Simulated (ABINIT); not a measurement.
**Run report: Zn, positron calculation (part 1 of 2)**

Zn (Fm-3m, 1 atom in the cell), computed with Kohn-Sham DFT of a periodic cell, PBEsol, JTH PAW PBE v2.0, no spin polarisation (ABINIT 10.8.3).

The structure derives from a Materials Project entry.

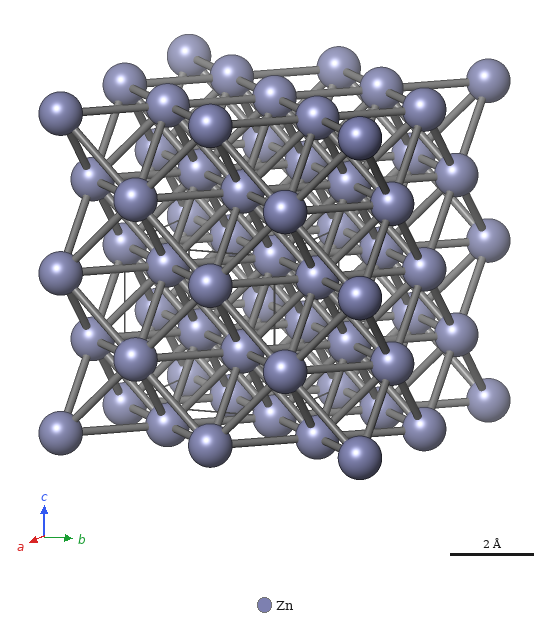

Fig. 1: The structure (ball-and-stick view of the cell 4 times as large as that of the calculation, set on its symmetry axes, repeated 2 × 2 × 2, seen slightly off an axis). An atom can appear more than once, as a periodic image. Near neighbours in the periodic cell (some may lie outside the picture): Zn has 12 Zn at 2.78 Å.

## The input
```
# Datasets
ndtset 2

# Pseudopotentials
pp_dirpath "./"
pseudos "Zn.GGA_PBE-JTH.xml"

# Structure
structure "poscar:POSCAR"
natom 1

# Plane-wave basis
ecut 10.4
pawecutdg 20.8

# Exchange and correlation
ixc -116133

# SCF cycle
nstep 80
nline 1

# Output
iomode 3
prteig 0
prtebands 0
prtwf 0

# Dataset 1: electrons
kptopt1 1
ngkpt1 8 8 8
nshiftk1 1
shiftk1 0.0 0.0 0.0
nband1 10
occopt1 3
tsmear1 0.272 eV
tolvrs1 1.0e-10
prtden1 1

# Dataset 2: positron in the electrons' density
positron2 1
ixcpositron2 11
getden2 1
kptopt2 0
nkpt2 1
kpt2 0.0 0.0 0.0
nband2 1
occopt2 2
occ2 1.0
posocc2 1.0
toldfe2 1.0e-7
nline2 10
nnsclo2 2
optforces2 0
optstress2 0
prtden2 0
```

## File POSCAR
```
Zn
1.0
    0.0000000000      1.9647760000      1.9647760000
    1.9647760000      0.0000000000      1.9647760000
    1.9647760000      1.9647760000      0.0000000000
Zn
1
Direct
    0.0000000000      0.0000000000      0.0000000000  Zn
```

Run on 1 thread of AMD EPYC (Zen 5), 32 GiB of memory available, shared host.

Run as:
```bash
abinit run.abi > log 2>&1
```

## What the program printed
```
.Version 10.8.3 of ABINIT
 DATASET    1 : space group Fm -3 m (#225); Bravais cF (face-center cubic)
================================================================================
 Values of the parameters that define the memory need for DATASET  1.
     intxc =       0    ionmov =       0      iscf =      17    lmnmax =      18
     lnmax =       6     mgfft =      16  mpssoang =       3    mqgrid =    3001
     natom =       1  nloc_mem =       2    nspden =       1   nspinor =       1
    nsppol =       1      nsym =      48    n1xccc =       1    ntypat =       1
    occopt =       3   xclevel =       2
       mpw =         170          nfft =        4096          nkpt =          29
 PAW method is used; the additional fine FFT grid is defined by:
   mgfftf=        24    nfftf =     13824
================================================================================
================================================================================

 DATASET    2 : space group Fm -3 m (#225); Bravais cF (face-center cubic)
================================================================================
 Values of the parameters that define the memory need for DATASET  2.
     intxc =       0    ionmov =       0      iscf =      17    lmnmax =      18
     lnmax =       6     mgfft =      16  mpssoang =       3    mqgrid =    3001
     natom =       1  nloc_mem =       2    nspden =       1   nspinor =       1
    nsppol =       1      nsym =      48    n1xccc =       1    ntypat =       1
    occopt =       2   xclevel =       2
       mpw =          85          nfft =        4096          nkpt =           1
 PAW method is used; the additional fine FFT grid is defined by:
   mgfftf=        24    nfftf =     13824
================================================================================
================================================================================

--------------------------------------------------------------------------------
------------- Echo of variables that govern the present computation ------------
--------------------------------------------------------------------------------
 -outvars: echo values of preprocessed input variables --------
            acell      1.0000000000E+00  1.0000000000E+00  1.0000000000E+00 Bohr
              amu      6.53900000E+01
             ecut      1.04000000E+01 Hartree
           getden1          0
           getden2          1
              ixc     -116133
      ixcpositron1          1
      ixcpositron2         11
           jdtset        1    2
           kptopt1          1
           kptopt2          0
         kptrlatt        8    0    0      0    8    0      0    0    8
          kptrlen1     4.20065386E+01
          kptrlen2     3.00000000E+01
            natom           1
            nband1         10
            nband2          1
           ndtset           2
            ngfft          16      16      16
          ngfftdg          24      24      24
             nkpt1         29
             nkpt2          1
            nline1          1
            nline2         10
           nnsclo1          0
           nnsclo2          2
            nstep          80
             nsym          48
           ntypat           1
           occopt1          3
           occopt2          2
        optforces1          2
        optforces2          0
        optstress1          1
        optstress2          0
        pawecutdg      2.08000000E+01 Hartree
         positron1          0
         positron2          1
           prtden1          1
           prtden2          0
        prtebands           0
           prteig           0
            prtwf           0
            rprim      0.0000000000E+00  3.7128885388E+00  3.7128885388E+00
                       3.7128885388E+00  0.0000000000E+00  3.7128885388E+00
                       3.7128885388E+00  3.7128885388E+00  0.0000000000E+00
           shiftk1     0.00000000E+00  0.00000000E+00  0.00000000E+00
           shiftk2     5.00000000E-01  5.00000000E-01  5.00000000E-01
          spgroup         225
           toldfe1     0.00000000E+00 Hartree
           toldfe2     1.00000000E-07 Hartree
           tolvrs1     1.00000000E-10
           tolvrs2     0.00000000E+00
           tsmear1     9.99581563E-03 Hartree
           tsmear2     1.00000000E-02 Hartree
            typat      1
           useylm           1
            znucl       30.00000

================================================================================

 chkinp: Checking input parameters for consistency, jdtset=   1.

 chkinp: Checking input parameters for consistency, jdtset=   2.

================================================================================
== DATASET  1 ==================================================================

--- !DatasetInfo
iteration_state: {dtset: 1, }
dimensions: {natom: 1, nkpt: 29, mband: 10, nsppol: 1, nspinor: 1, nspden: 1, mpw: 170, }
cutoff_energies: {ecut:  10.4, pawecutdg:  20.8, }
electrons: {nelect:   1.20000000E+01, charge:   0.00000000E+00, occopt:   3.00000000E+00, tsmear:   9.99581563E-03, }
meta: {optdriver: 0, ionmov: 0, optcell: 0, iscf: 17, paral_kgb: 0, }
...

 Real(R)+Recip(G) space primitive vectors, cartesian coordinates (Bohr,Bohr^-1):
 R(1)=  0.0000000  3.7128885  3.7128885  G(1)= -0.1346660  0.1346660  0.1346660
 R(2)=  3.7128885  0.0000000  3.7128885  G(2)=  0.1346660 -0.1346660  0.1346660
 R(3)=  3.7128885  3.7128885  0.0000000  G(3)=  0.1346660  0.1346660 -0.1346660
 Unit cell volume ucvol=  1.0236836E+02 bohr^3
 Angles (23,13,12)=  6.00000000E+01  6.00000000E+01  6.00000000E+01 degrees

 Coarse grid specifications (used for wave-functions):

 getcut: wavevector=  0.0000  0.0000  0.0000  ngfft=  16  16  16
         ecut(hartree)=     10.400   => boxcut(ratio)=   2.09899

 Fine grid specifications (used for densities):

 getcut: wavevector=  0.0000  0.0000  0.0000  ngfft=  24  24  24
         ecut(hartree)=     20.800   => boxcut(ratio)=   2.22632

 getcut : COMMENT -
  Note that boxcut > 2.2 ; recall that boxcut=Gcut(box)/Gcut(sphere) = 2
  is sufficient for exact treatment of convolution.
  Such a large boxcut is a waste : you could raise ecut
  e.g. ecut=   25.773798 Hartrees makes boxcut=2

--- Pseudopotential description ------------------------------------------------
- pspini: atom type   1  psp file is ./Zn.GGA_PBE-JTH.xml
 Pseudopotential format is: paw10
 basis_size (lnmax)=  6 (lmn_size= 18), orbitals=   0   0   1   1   2   2
 Spheres core radius: rc_sph= 2.30769763
 Shapefunction is SIN type: shapef(r)=[sin(pi*r/rshp)/(pi*r/rshp)]**2
 Radius for shape functions =  1.80965103
 Compensation charge density is not taken into account in XC energy/potential

   9.89486173E+01                                ecore*ucvol(ha*bohr**3)
--------------------------------------------------------------------------------

================================================================================

--- !BeginCycle
iteration_state: {dtset: 1, }
solver: {iscf: 17, nstep: 80, nline: 1, wfoptalg: 10, }
tolerances: {tolvrs: 1.00E-10, }
...

     iter   Etot(hartree)      deltaE(h)  residm     nres2
 ETOT  1  -63.467892992921    -6.347E+01 5.766E+00 2.747E+00
 ETOT  2  -64.272333392840    -8.044E-01 5.611E-01 3.031E+00
 ETOT  3  -64.248331869116     2.400E-02 5.147E-01 2.487E-01
 ETOT  4  -64.255467734128    -7.136E-03 5.458E-01 2.529E-01
 ETOT  5  -64.254824531771     6.432E-04 3.542E-01 1.898E-02
 ETOT  6  -64.255472150262    -6.476E-04 2.216E-01 6.495E-04
 ETOT  7  -64.255694699914    -2.225E-04 7.055E-02 7.625E-03
 ETOT  8  -64.255700081674    -5.382E-06 1.522E-01 7.489E-06
 ETOT  9  -64.255751493100    -5.141E-05 2.852E-02 2.900E-04
 ETOT 10  -64.255760979977    -9.487E-06 7.145E-02 2.592E-04
 ETOT 11  -64.255770573609    -9.594E-06 1.513E-02 1.047E-03
 ETOT 12  -64.255761458018     9.116E-06 4.573E-02 1.640E-05
 ETOT 13  -64.255762383600    -9.256E-07 1.513E-02 2.372E-05
 ETOT 14  -64.255762969447    -5.858E-07 4.469E-02 1.128E-05
 ETOT 15  -64.255763036934    -6.749E-08 1.316E-02 7.522E-06
 ETOT 16  -64.255763153886    -1.170E-07 4.084E-02 2.140E-06
 ETOT 17  -64.255763178821    -2.494E-08 1.032E-02 6.930E-06
 ETOT 18  -64.255763331144    -1.523E-07 3.361E-02 2.276E-05
 ETOT 19  -64.255765267235    -1.936E-06 7.495E-03 2.318E-04
 ETOT 20  -64.255763216942     2.050E-06 4.537E-02 2.023E-06
 ETOT 21  -64.255763494983    -2.780E-07 7.483E-03 2.420E-05
 ETOT 22  -64.255763257155     2.378E-07 6.204E-02 6.266E-06
 ETOT 23  -64.255763515279    -2.581E-07 7.088E-03 4.106E-05
 ETOT 24  -64.255763273349     2.419E-07 7.111E-02 1.421E-06
 ETOT 25  -64.255763271394     1.955E-09 6.667E-03 3.383E-07
 ETOT 26  -64.255763272155    -7.609E-10 6.613E-02 9.508E-08
 ETOT 27  -64.255763273419    -1.263E-09 5.851E-03 1.269E-07
 ETOT 28  -64.255763272974     4.447E-10 5.009E-02 9.803E-09
 ETOT 29  -64.255763273347    -3.727E-10 5.610E-03 7.061E-09
 ETOT 30  -64.255763273517    -1.709E-10 3.135E-02 8.128E-09
 ETOT 31  -64.255763273567    -4.982E-11 5.516E-03 4.355E-10
 ETOT 32  -64.255763273657    -8.939E-11 1.690E-02 1.350E-09
 ETOT 33  -64.255763273707    -5.019E-11 5.269E-03 3.047E-10
 ETOT 34  -64.255763273745    -3.774E-11 8.244E-03 3.626E-11

 At SCF step   34       nres2   =  3.63E-11 < tolvrs=  1.00E-10 =>converged.

 Cartesian components of stress tensor (hartree/bohr^3)
  sigma(1 1)=  3.65917603E-03  sigma(3 2)=  0.00000000E+00
  sigma(2 2)=  3.65917603E-03  sigma(3 1)=  0.00000000E+00
  sigma(3 3)=  3.65917603E-03  sigma(2 1)=  0.00000000E+00
```
